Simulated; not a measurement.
# Charge state −1 of H_i (bond centre, by Br) in Na3BrO (Pm-3m), part 2 of 2

One charge state (−1) of a hydrogen interstitial in Na3BrO (Pm-3m), run in a cell of 60 host atoms with 1 H put in.

Plane-wave PAW DFT, PBEsol; relaxation and single points of a defect supercell at fixed charge in a uniform background.

So far: The structure; Relaxation, PBEsol.

### 3. Single point on the relaxed structure

Level of this step: plane-wave PAW DFT, PBEsol; single point of a charged defect supercell on the structure relaxed with PBEsol.

The relaxed structure is kept and the sampling changed to a 2×2×2 shifted mesh. This run also reports how far each state near the gap is spread.

The sampling is now a 2×2×2 shifted mesh.

qm1.point/input.yaml

```yaml
crystal:
  checkpoint: "../qm1.relax.run"
  host: checkpoint
total_charge: -1
basis:
  ecutwfc: 420
  xc_grid: 2
hamiltonian:
  xc: pbesol
kpoints:
  mp_grid: { grid: [2, 2, 2], shift: [0.5, 0.5, 0.5] }
scf:
  occupations: { method: fermi_dirac, width: 0.01 }
  max_iter: 80
output:
  forces: true
  eigenvalues: true
  charged_corrections:
    epsilon: 3.26
    static_epsilon: 9.4
    defect_position: [0.749859, 0.62507, 0.375211]
  eigenstates: { localisation: true }
  populations: true
  band_densities: [{ bands: [v1, v1] }, { bands: [c1, c1] }]
  write_density: true
  write_potential: true
  volumetric_format: npy
checkpoint:
  read: "../qm1.relax.run"
  write: "../qm1.point.run"
  compress: false
  write_wavefunctions: false
  write_every: 100000
```

Run with:

```
$ dft run input.yaml --threads 4 --pin off --max-ram 7536MiB --backend cpu --events-out ev --progress --plain --runs-dir out
```

Numbers of over 12 decimals in the logs are rounded to 6 here.

Log:

```text
[...]
crystal.checkpoint: the structure is that of <dir>, a `relax` run, at its step 12: its result, under pbesol at a charge of -1 e; 61 atoms read, 0 with a starting moment; crystal.structure_sha256 for this input is
[...]
Crystal: 61 atoms, lattice volume = 1124.429 Å³
Basis set: ecut = 420 eV, 22007 PW (Γ), exchange–correlation on 144×180×128 points (8 copies of the dense FFT grid, shifted against one another)
Bands: 302, of which v1, the nominal top of the filled ones, is band 241 counted from 1 (240 counted from 0)
Symmetry: 1 space group operations
[...]
k-points: 4 of 8 (time reversal used)
[...]
Stability of the state it starts from, as read at its close in the unpolarized treatment: not read negative (Ritz values of 1 − χ₀K, real part plus size of imaginary part, from 1.0 to 1.2, by its mixing steps under no symmetry)
[...]
iter 1 solved again at ethr=2.94e-7 eV; its pass at ethr=3.10e-3 eV (dr2=1.42e-3 eV) is discarded
[...]
SCF iter   6: F=-92760.768324 eV  HF=-92760.768324 eV  |F-HF|=6.08e-9  |Δ(HF+E_count)|=   1.28e-7  Δρ=1.92e-6  dr2=3.79e-8  ethr=2.07e-11  ⟨swp⟩=9.0  Hψ=7496  notcnv=0
SCF 1 converged in 6 iterations: F = -92760.768324 eV  dr2 = 3.79e-8
[...]
SCF converged after 6 iterations
Free energy (F): -92760.768324 eV
[...]
Internal energy: -92760.768324 eV  (E = F + TS)
E sigma→0 (E₀):  -92760.768324 eV
Fermi energy:    5.222563 eV
[...]
--- Forces (eV/Å), atoms counted from 1 ---
  atom   1  Na    -0.00021016    -0.00082958    -0.00132183
  atom   2  Na     0.00204405    -0.00402276     0.00078832
  [... 12 atoms left out ...]
  atom  15  O     -0.00171330    -0.00372185     0.00686744
  [... 8 atoms left out ...]
  atom  24  Na    -0.00160138    -0.00130647     0.00236045
  [... 7 atoms left out ...]
  atom  32  Na    -0.00063862     0.00265950    -0.00300305
  atom  33  Na     0.00132069    -0.00160258    -0.00396479
  [... 2 atoms left out ...]
  atom  36  Na     0.00048489     0.00338930    -0.00416978
  [... 6 atoms left out ...]
  atom  43  O     -0.00066675     0.00559326     0.00294639
  [... 7 atoms left out ...]
  atom  51  Na    -0.00088150    -0.00099974     0.00392996
  atom  52  Na    -0.00166666     0.00050141    -0.00206841
  [... 4 atoms left out ...]
  atom  57  Br    -0.00290084    -0.00006156    -0.00029093
  [... 3 atoms left out ...]
  atom  61  H      0.00036488    -0.00185061     0.00056327
  max |Σ_I F_I| component: 1.63e-4 eV/Å
--- Charged-cell corrections in eV (Makov–Payne, q = -1.000 e, ε = 3.260 of the electrons, 9.400 with the ions) ---
[...]
E_corr1          = +0.589695  (monopole, q²α_M/2εL)
  F Makov-Payne    = n/a  (the rows are of the electrons' constant alone; dft place-levels tells what screens the charge)
[...]
--- Band table (eV) ---
[...]
[... further k-points left out ...]
--- Löwdin populations: 61 sites ---
  site symbol       q [e]
     0     Na      8.3409
     1     Na      8.3409
  [... 12 atoms left out ...]
    14      O      7.2724
  [... 8 atoms left out ...]
    23     Na      8.3550
  [... 7 atoms left out ...]
    31     Na      8.3392
    32     Na      8.3400
  [... 2 atoms left out ...]
    35     Na      8.3543
  [... 6 atoms left out ...]
    42      O      7.2722
  [... 7 atoms left out ...]
    50     Na      8.3543
    51     Na      8.3550
  [... 4 atoms left out ...]
    56     Br      7.5480
  [... 3 atoms left out ...]
    60      H      1.5574
  spilling = 0.004568 (of n_electrons = 482.000000)
--- Band densities, each state counted as filled ---
  window                                       electrons  max residual (eV)  cut levels
  bands: [v1, v1]                               2.000000             3.3e-9           0
  bands: [c1, c1]                               2.000000             6.4e-5           0
```

The job ended after 83 s (4 threads of Arm Neoverse V2, shared host; peak memory 5.3 GiB).

Under PBEsol at a 2×2×2 shifted mesh the largest force component on this structure is 0.01 eV/Å.

States next to the filling edge at the first k-point, on the run's own zero (eigenstates.tsv). The participation number counts the atoms that a state is spread over, of 61; bands count from 0.

| spin | band | energy (eV) | occupation | participation | largest share on | share |
| --- | --- | --- | --- | --- | --- | --- |
| both | 235 | 3.427 | 2.00 | 10.4 | O44 | 0.18 |
| both | 236 | 3.434 | 2.00 | 9.8 | O30 | 0.15 |
| both | 237 | 3.452 | 2.00 | 10.2 | O43 | 0.17 |
| both | 238 | 3.472 | 2.00 | 12.7 | O43 | 0.12 |
| both | 239 | 3.502 | 2.00 | 11.1 | O44 | 0.15 |
| both | 240 | 4.272 | 2.00 | 3.8 | H61 | 0.49 |
| both | 241 | 6.379 | 0.00 | 55.8 | Na8 | 0.03 |
| both | 242 | 6.902 | 0.00 | 55.5 | Br42 | 0.03 |
| both | 243 | 7.269 | 0.00 | 56.5 | Na31 | 0.03 |
| both | 244 | 7.616 | 0.00 | 48.5 | Na8 | 0.04 |
| both | 245 | 7.926 | 0.00 | 54.0 | Na36 | 0.03 |

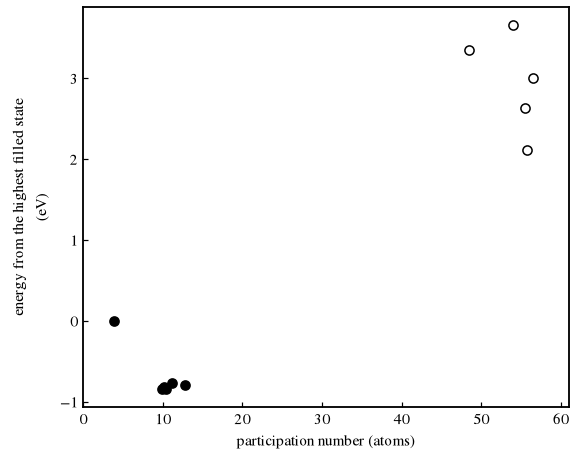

States next to the filling edge at the first k-point: energy against spread. Filled marks are occupied, open marks empty.

Under PBEsol at the first k-point of a 2×2×2 shifted mesh, the highest filled state is spread over 4 of 61 atoms, and the lowest empty one, 2.11 eV above it, is spread over 56 of 61 atoms.

Valence electrons by atom (Löwdin), nearest atoms first, with the excess over far atoms of the same element, which can also hold differences between inequivalent host sites (the log counts sites from 0):

| atom | distance from the centre (Å) | electrons | excess |
| --- | --- | --- | --- |
| Na36 | 1.51 | 8.354 | 0.012 |
| H61 | 1.58 | 1.557 | - |
| Br57 | 2.04 | 7.548 | 0.001 |
| Na52 | 2.66 | 8.355 | 0.013 |
| Na24 | 2.66 | 8.355 | 0.013 |
| Na32 | 2.73 | 8.339 | -0.003 |
| Na33 | 2.74 | 8.340 | -0.002 |
| O43 | 2.80 | 7.272 | -0.005 |

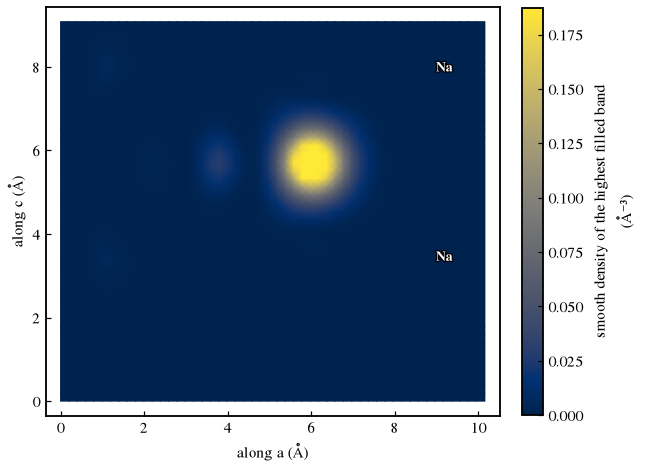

Smooth density of the highest filled band in the ac plane at fractional y = 0.625, through the centre, with atoms of Na within 0.45 Å of it.

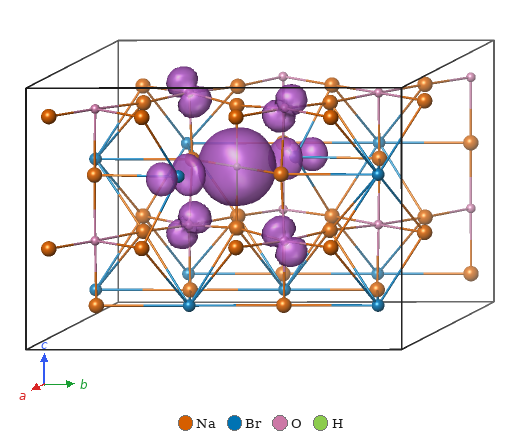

Surface of smooth density of the highest filled band = 0.02 Å⁻³, which holds about 70 % of the integral of its size.

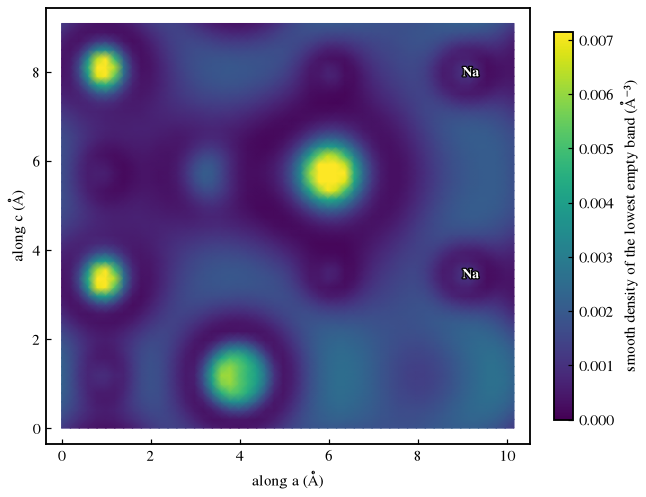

Smooth density of the lowest empty band in the ac plane at fractional y = 0.625, through the centre, with atoms of Na within 0.45 Å of it.

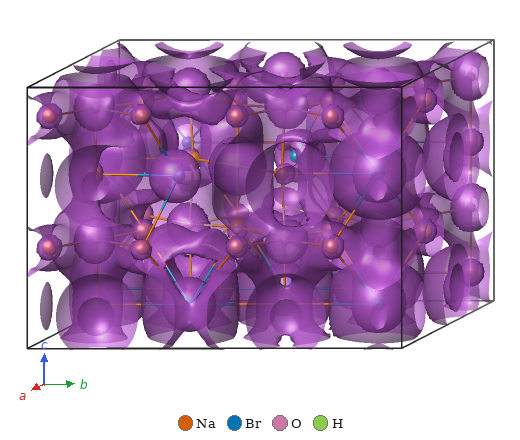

Surface of smooth density of the lowest empty band = 0.0017 Å⁻³, which holds about 70 % of the integral of its size.

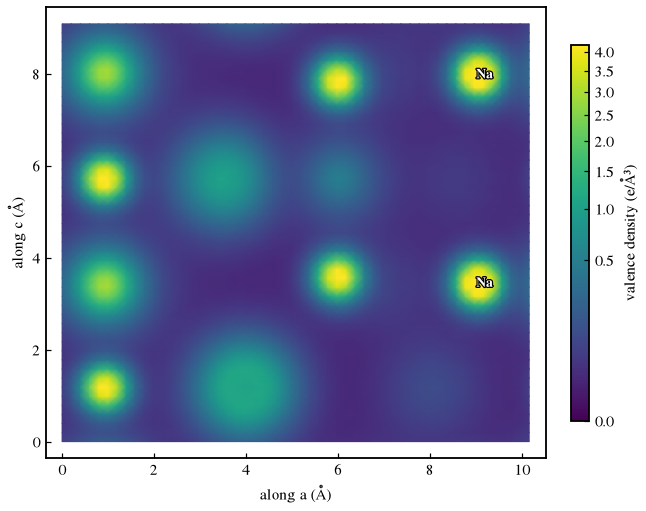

Valence density in the ac plane at fractional y = 0.625, through the centre, with atoms of Na within 0.45 Å of it. It is the smooth field of the valence electrons, not physical close to the nuclei. The colour scale is stretched toward low values.

From the caveats of place-levels on the PBEsol run of this state at a 2×2×2 shifted mesh, each cut to its opening words:

- charge −1: it parts from the run at its places by a charge that spreads by about 1.8 Å along one vector (1.6 Å or more is wide), by its potential at epsilon 3.26, taken [...]
- charge −1: its displacements don't fall off away from the defect: farther atoms stand 0.034 Å off the host's places

### 4. Summary of results

```json
{
 "charge": "−1",
 "total moment": "none, the run has no spin polarisation",
 "energy gained in the first finished relaxation of this state as set up": "3.40 eV, from the start as set up",
 "largest displacement from the places given at the start": "1.58 Å",
 "neighbours of H61": "Na 2.13, Na 2.13, Na 2.13, Na 2.14, Br 2.82, Br 2.82 Å",
 "highest filled state at the first k-point": "spread over 4 of 61 atoms",
 "lowest empty state at the first k-point": "2.11 eV above it, spread over 56 of 61 atoms"
}
```

At charge −1 the cell relaxes by 3.40 eV from its start (a figure that depends in part on that start) in its first finished relaxation; after the last one (PBEsol) atoms stand up to 1.58 Å from the places given at the start; at the first k-point the highest filled state is spread over 4 of 61 atoms and the lowest empty one lies 2.11 eV above it. place-levels (PBEsol) holds charge −1 at 0 μB, and puts (0/−1) at 0.86 eV (no change of the lowest state) above the valence top, with a gap of 1.94 eV. The energy fell by 3.396 eV from the randomly displaced start; against the sites as typed, H61 ends farthest off, by 1.58 Å, once the mean shift is taken out. H61 ends 1.58 Å from where it was put, so the defect's name tells the start alone. Against a neutral run at the same places, place-levels reads the difference in charge as wide (1.84 Å where it is widest against the cell, wide from 1.57 Å); the carrier so read can be that of either run. Keep in mind: PBEsol makes the gap too small and tends to spread out bound carriers.

[Logs are printed without paths, hosts, clocks, repeated set-up lines and the standing remarks that a program may print on its own settings, such as how far it seeks lower states.]

[Hosts, paths, dates, database ids (printed as entryN), source tags and the programs' standing remarks are cut or masked in the printed files.]

[A defect's name tells the site on which it was built; relaxed atoms can leave that site.]

[For some hosts the program warned that the k-mesh of the response run may be too coarse for force constants and the static dielectric constant; such warnings are not shown here.]
